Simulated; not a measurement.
# Formation energy and levels of the substitutional impurity Cs_Al in AlN (F-43m), part 2 of 2

Aim: at which Fermi levels does Cs_Al in AlN (F-43m) change its charge? The model is a cell of 54 host atoms with 1 Al taken out and 1 Cs put in.

Place-levels on r2SCAN runs: charge-transition levels and formation energies with image-charge correction and potential alignment at the atomic sites; PAW set soft_1.

So far: The structure; The runs of each charge state.

## 3. Placing the levels, r2SCAN

A charged cell interacts with its images and the background, and its potential has another zero than the host's. place-levels removes the first by a point-charge model, screened by the static dielectric constant since the ions have relaxed around the charge, and the second by comparing potentials at atoms far from the defect.

The host is a run of the defect-free crystal in the same cutoffs, grids and k-points, so that basis and sampling errors cancel in part in the differences. The host is run in a cell of 2 atoms on a matching mesh. Its band edges are searched through the zone by a band path, so the gap is smaller than, or equal to, that on the mesh. Chemical potentials are energies per atom of Al (fcc) and Cs (bcc), run with the same functional and cutoff.

Input file levels.point.yaml:

```yaml
host:
  run: host.point.run
states: [qm2.point.run, qm1_M1.point.run, q0.point.run, q0_M2.point.run, qp1_M1.point.run, qp1_M3.point.run]
geometry_from:
  qm2.point.run: qm2.relax.run
  qm1_M1.point.run: qm1_M1.relax.run
  q0.point.run: q0.relax.run
  q0_M2.point.run: q0_M2.relax.run
  qp1_M1.point.run: qp1_M1.relax.run
  qp1_M3.point.run: qp1_M3.relax.run
  host.point.run: host.relax.run
chemical_potentials:
  Al:
    energy: -540.418346
    dataset: <sha256 of the dataset>
  Cs:
    energy: -5686.056881
    dataset: "<sha256 of the dataset>"
epsilon: 4.64
static_epsilon: 8.51
vertical:
  - { from: qm2.point.run, to: qm2.point_neutral.run }
  - { from: qm1_M1.point.run, to: qm1_M1.point_neutral.run }
  - { from: qp1_M1.point.run, to: qp1_M1.point_neutral.run }
  - { from: qp1_M3.point.run, to: qp1_M3.point_neutral.run }
```

Started as:

```
$ dft place-levels levels.point.yaml -- --threads 4 --pin off --max-ram 7536MiB
```

The log of the run:

```text
[... repeated set-up lines and file paths are left out, and long positions are rounded to six places ...]
(+1/0) 1.503 eV above the valence edge, 2.415 eV under the conduction edge
(0/-1) 2.392 eV above the valence edge, 1.526 eV under the conduction edge
(-1/-2) 3.261 eV above the valence edge, 0.658 eV under the conduction edge
formation energy of charge +1: +11.448 eV with the Fermi level at the valence edge
formation energy of charge 0: +12.951 eV with the Fermi level at the valence edge
formation energy of charge -1: +15.343 eV with the Fermi level at the valence edge
formation energy of charge -2: +18.604 eV with the Fermi level at the valence edge
vertical -2 to 0: no energy, since no alignment is typed
  the change from vertical[0].from (qm2.point.run) to vertical[0].to (qm2.point_neutral.run): by its potential at epsilon 4.64 it stands at 0.403 0.737 0.738, with an rms radius of about 2.1 Å (1.2 1.2 1.2 Å across the planes of the cell's vectors); [...]
vertical -1 to 0: no energy, since no alignment is typed
  the change from vertical[1].from (qm1_M1.point.run) to vertical[1].to (qm1_M1.point_neutral.run): by its potential at epsilon 4.64 it stands at 0.395 0.738 0.729, with an rms radius of about 2.0 Å (1.2 1.0 1.2 Å across the planes of the cell's vectors); [...]
vertical +1 to 0: no energy, since no alignment is typed
  the change from vertical[2].from (qp1_M1.point.run) to vertical[2].to (qp1_M1.point_neutral.run): by its potential at epsilon 4.64 it stands at 0.415 0.745 0.746, with an rms radius of about 0.9 Å (0.4 0.5 0.5 Å across the planes of the cell's vectors); [...]
vertical +1 to 0: no energy, since no alignment is typed
  the change from vertical[3].from (qp1_M3.point.run) to vertical[3].to (qp1_M3.point_neutral.run): by its potential at epsilon 4.64 it stands at 0.406 0.739 0.738, with an rms radius of about 1.7 Å (1.0 1.0 1.0 Å across the planes of the cell's vectors); [...]
  edges by r2scan, gap 3.918 eV; the host is sampled to repeats of 18.54 Å
  the defect's cells are sampled to repeats of 18.54 Å, like sampling
  charge +1: -30208.7257 eV with its correction of +0.720 eV, at epsilon 8.51, aligned at sites: +0.4239 eV, mean over 19 atomic sites at or beyond 4.63 Å from the host's site at [0.3332, 0.6666, 0.6666] by the defect at [0.3333, 0.6667, 0.6667], with [...]
  charge 0: +0.000 eV for its dipole among its images, +0.000 omitted
  charge -1: -30191.4286 eV with its correction of -0.219 eV, at epsilon 8.51, aligned at sites: +0.5146 eV, mean over 19 atomic sites at or beyond 4.63 Å from the host's site at [0.3332, 0.6666, 0.6666] by the defect at [0.3333, 0.6667, 0.6667], with [...]
  charge -2: -30181.4672 eV with its correction of +0.066 eV, at epsilon 8.51, aligned at sites: +0.5587 eV, mean over 19 atomic sites at or beyond 4.63 Å from the host's site at [0.3332, 0.6666, 0.6666] by the defect at [0.3333, 0.6667, 0.6667], with [...]
  charge +1: states[4] (qp1_M1.point.run) stands 0.300 eV higher, with a moment of 1.00 μB against 3.00
  charge 0: states[3] (q0_M2.point.run) stands 0.123 eV higher, with a moment of 2.00 μB against 0.00
  of states[5] (qp1_M3.point.run): its alignment with the host at atomic sites is doubtful: the mean over the far sites moves by +0.1666 eV from their farther parts to their nearer, more than 0.05 eV. [...]
  of states[2] (q0.point.run): its alignment with the host at atomic sites is doubtful: the mean over the far sites moves by +0.2799 eV from their farther parts to their nearer, more than 0.05 eV. [...]
  of states[1] (qm1_M1.point.run): its alignment with the host at atomic sites is doubtful: the mean over the far sites moves by +0.4823 eV from their farther parts to their nearer, more than 0.05 eV. [...]
  of states[0] (qm2.point.run): it parts from the run that its charge is read beside by 2 carriers, of which the mean alone is read, by its potential at epsilon 4.64, taken for that of held ions (one typed too small widens it): that is narrow, but one of them [...]
  of states[4] (qp1_M1.point.run): its alignment with the host at atomic sites is doubtful: the mean over the far sites moves by +0.1466 eV from their farther parts to their nearer, more than 0.05 eV. [...]
  of states[3] (q0_M2.point.run): its alignment with the host at atomic sites is doubtful: the mean over the far sites moves by +0.3276 eV from their farther parts to their nearer, more than 0.05 eV. [...]
  of vertical[0].from (qm2.point.run): it parts from the run that its charge is read beside by 2 carriers, of which the mean alone is read, by its potential at epsilon 4.64, taken for that of held ions (one typed too small widens it): that is narrow, but one [...]
  vertical[0].to (qm2.point_neutral.run): levels filled in part (TS 0.018 eV): its energy is of no whole electron's
  of vertical[1].from (qm1_M1.point.run): stability_check_not_made
  of vertical[2].from (qp1_M1.point.run): stability_check_not_made
  of vertical[3].from (qp1_M3.point.run): stability_check_not_made
  vertical[3].to (qp1_M3.point_neutral.run): levels filled in part (TS 0.015 eV): its energy is of no whole electron's
```

The job ended after 0.65 s (4 threads of Arm Neoverse V1, shared host).

Levels between the charges placed, in eV above the valence top:

```
        gap (eV)  (+1/0)  (0/−1)  (−1/−2)
r2SCAN      3.92    1.50    2.39     3.26
```

Corrections by state:

```
charge  moment (μB)  image terms and alignment (eV)  band filling (eV)  ε used  over the lowest of its charge, as the program ranks them, band filling apart (eV)
    +1          3.0                           0.720                  -    8.51                                                                              0.000
     0          0.0                           0.000                  -       -                                                                              0.000
    −1          1.0                          -0.219                  -    8.51                                                                              0.000
    −2          0.0                           0.066                  -    8.51                                                                              0.000
    +1          1.0                           0.732                  -    8.51                                                                              0.300
     0          2.0                           0.000                  -       -                                                                              0.123
```

The charged structures listed were also run neutral, and place-levels reads from each pair, by the potential or the spins, how wide the charge is by which they differ; that can be the carrier of either run.

```
charge  rms radius (Å)  spread where it is widest against the cell (Å)  wide from (Å)  reading
    +1             1.7                                            0.96           1.31   narrow
    −1             2.0                                            1.23           1.31   narrow
    −2             2.1                                            1.20           1.31   narrow
```

The neutral runs of these pairs need not share the spin of the lowest neutral state, and very wide values only mean spread over the cell.

From the program's caveats on the states, each cut to its opening words:

- charge +1 (3 μB): its alignment with the host at atomic sites is doubtful: the mean over the far sites moves by +0.1666 eV from their farther parts to their nearer, more than [...]
- charge +1 (3 μB): the host's ions (past the first shell or, of a walk that freed a part, those that it held) aren't shown at rest: they stand up to 0.087 Å off their sites, 3.16 [...]
- charge +1 (3 μB), −1 (1 μB), +1 (1 μB), 0 (2 μB): flagged: stability check not made
- charge 0: its alignment with the host at atomic sites is doubtful: the mean over the far sites moves by +0.2799 eV from their farther parts to their nearer, more than [...]
- charge −1 (1 μB): its alignment with the host at atomic sites is doubtful: the mean over the far sites moves by +0.4823 eV from their farther parts to their nearer, more than [...]
- charge −2: it parts from the run that its charge is read beside by 2 carriers, of which the mean alone is read, by its potential at epsilon 4.64, taken for that of held [...]
- charge −2: its alignment with the host at atomic sites is doubtful: the mean over the far sites moves by +0.6610 eV from their farther parts to their nearer, more than [...]
- charge +1 (1 μB): its alignment with the host at atomic sites is doubtful: the mean over the far sites moves by +0.1466 eV from their farther parts to their nearer, more than [...]
- charge +1 (1 μB): the host's ions (past the first shell or, of a walk that freed a part, those that it held) aren't shown at rest: they stand up to 0.165 Å off their sites, 2.98 [...]
- charge 0 (2 μB): its alignment with the host at atomic sites is doubtful: the mean over the far sites moves by +0.3276 eV from their farther parts to their nearer, more than [...]

The host's formation energy from the elements is -1.603 eV per atom; it sets how far the chemical potentials can move.

Limit set by the element alone; other compounds of these elements are not counted. Chemical potentials from the elements' reference states: Al 0.00 eV, N -3.21 eV, Cs 0.00 eV. Formation energy by charge state (Al-rich; gap 3.92 eV):

```
charge  at valence top (eV)  at conduction bottom (eV)  correction included (eV)
    +1                11.45                      15.37                      0.72
     0                12.95                      12.95                      0.00
    −1                15.34                      11.43                     -0.22
    −2                18.60                      10.77                      0.07
```

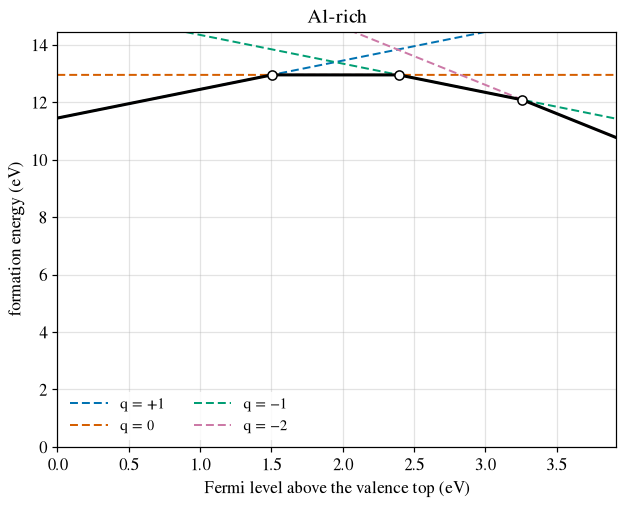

Formation energy against Fermi level; the thick line follows the lowest charge state and circles mark the transition levels.

Limit set by the element alone; other compounds of these elements are not counted. Chemical potentials from the elements' reference states: N 0.00 eV, Al -3.21 eV, Cs 0.00 eV. Formation energies (N-rich), with the Fermi level at the valence top and at the conduction bottom (gap 3.92 eV):

```
charge  at valence top (eV)  at conduction bottom (eV)  correction included (eV)
    +1                 8.24                      12.16                      0.72
     0                 9.75                       9.75                      0.00
    −1                12.14                       8.22                     -0.22
    −2                15.40                       7.56                      0.07
```

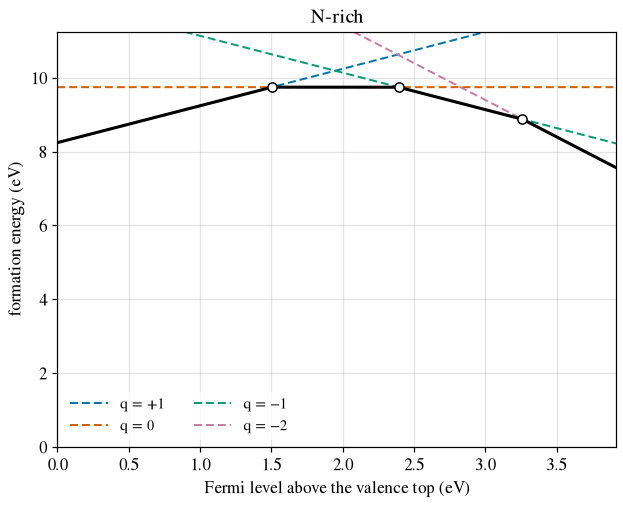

Formation energy against Fermi level; the thick line follows the lowest charge state and circles mark the transition levels.

## 4. Effect of the sampling

The relaxations' own energies give the levels at their sampling, for comparison.

Input file levels.relax_mesh.yaml:

```yaml
host:
  run: host.relax.run
states: [qm2.relax.run, qm1_M1.relax.run, q0.relax.run, q0_M2.relax.run, qp1_M1.relax.run, qp1_M3.relax.run]
chemical_potentials:
  Al:
    energy: -540.418346
    dataset: <sha256 of the dataset>
  Cs:
    energy: -5686.056881
    dataset: "<sha256 of the dataset>"
```

Started as:

```
$ dft place-levels levels.relax_mesh.yaml -- --threads 4 --pin off --max-ram 7536MiB
```

The log of the run:

```text
(+1/0) 1.185 eV above the valence edge, 2.685 eV under the conduction edge
(0/-1) 2.510 eV above the valence edge, 1.360 eV under the conduction edge
(-1/-2) 3.244 eV above the valence edge, 0.626 eV under the conduction edge
formation energy of charge +1: +11.051 eV with the Fermi level at the valence edge
formation energy of charge 0: +12.236 eV with the Fermi level at the valence edge
formation energy of charge -1: +14.746 eV with the Fermi level at the valence edge
formation energy of charge -2: +17.990 eV with the Fermi level at the valence edge
  edges by r2scan, gap 3.870 eV; the host is sampled to repeats of 9.27 Å
[... the lines on each state left out ...]
```

Wall time 0.19 s (4 threads).

Levels between neighbouring charges, in eV above the valence top:

```
                        gap (eV)  (+1/0)  (0/−1)  (−1/−2)
one point at (¼, ¼, ¼)      3.87    1.19    2.51     3.24
  a 2×2×2 shifted mesh      3.92    1.50    2.39     3.26
```

Going from one point at (¼, ¼, ¼) to a 2×2×2 shifted mesh moves the levels that carry no band-filling term by up to 0.32 eV and formation energies against the elements by up to 0.71 eV.

## 5. Results

| Quantity | Value |
| --- | --- |
| gap of the host | 3.92 eV (r2SCAN) |
| level (plus 1/0) | 1.50 eV above the valence top |
| level (0/minus 1) | 2.39 eV above the valence top |
| level (minus 1/minus 2) | 3.26 eV above the valence top |
| lowest of the charges placed, just above the valence top (0.02 eV) | +1 |
| lowest of the charges placed, just below the conduction bottom (0.02 eV) | −2 |
| lowest formation energy at mid-gap of the charges run, Al-rich | 12.95 eV |
| lowest formation energy at mid-gap of the charges run, N-rich | 9.75 eV |

What this shows: Of the charges placed (−2, −1, 0 and +1), the lowest changes at 1.50 eV (+1/0), 2.39 eV (0/−1) and 3.26 eV (−1/−2) above the valence top, in a gap of 3.92 eV. Charges above +1 and below −2 were not placed, so these runs say nothing of levels that involve them. States placed: +1 at 3 μB and 1 μB; 0 at 0 μB and 2 μB; −1 at 1 μB; −2 at 0 μB. Other spin states or structures, where not listed, weren't placed. Cs is taken at its element; compounds, which aren't counted here, bound the chemical potentials and would shift these formation energies. Going from one point at (¼, ¼, ¼) to a 2×2×2 shifted mesh moves the levels that carry no band-filling term by up to 0.32 eV and formation energies against the elements by up to 0.71 eV. The program doubts the alignment of potentials for at least one state, a sign that the cell is small. What this leaves open: r2SCAN makes the gap too small and tends to spread out bound carriers; where a gas molecule sets a chemical potential or the host's formation energy, its binding is uncorrected; spin–orbit coupling, which can matter with heavy atoms, is left out; force components of up to 0.48 eV/Å remain in a run at the final settings.

[Logs are printed without paths, hosts, clocks, repeated set-up lines and the standing remarks that a program may print on its own settings, such as how far it seeks lower states.]

[Hosts, paths, dates, database ids (printed as entryN), source tags and the programs' standing remarks are cut or masked in the printed files.]

[Where a table of states has a column of steps, it counts the stored structures, which are thinned; the runs took as many ionic steps or more.]

[A defect's name tells the site on which it was built; relaxed atoms can leave that site.]

[For some hosts the program warned that the k-mesh of the response run may be too coarse for force constants and the static dielectric constant; such warnings are not shown here.]
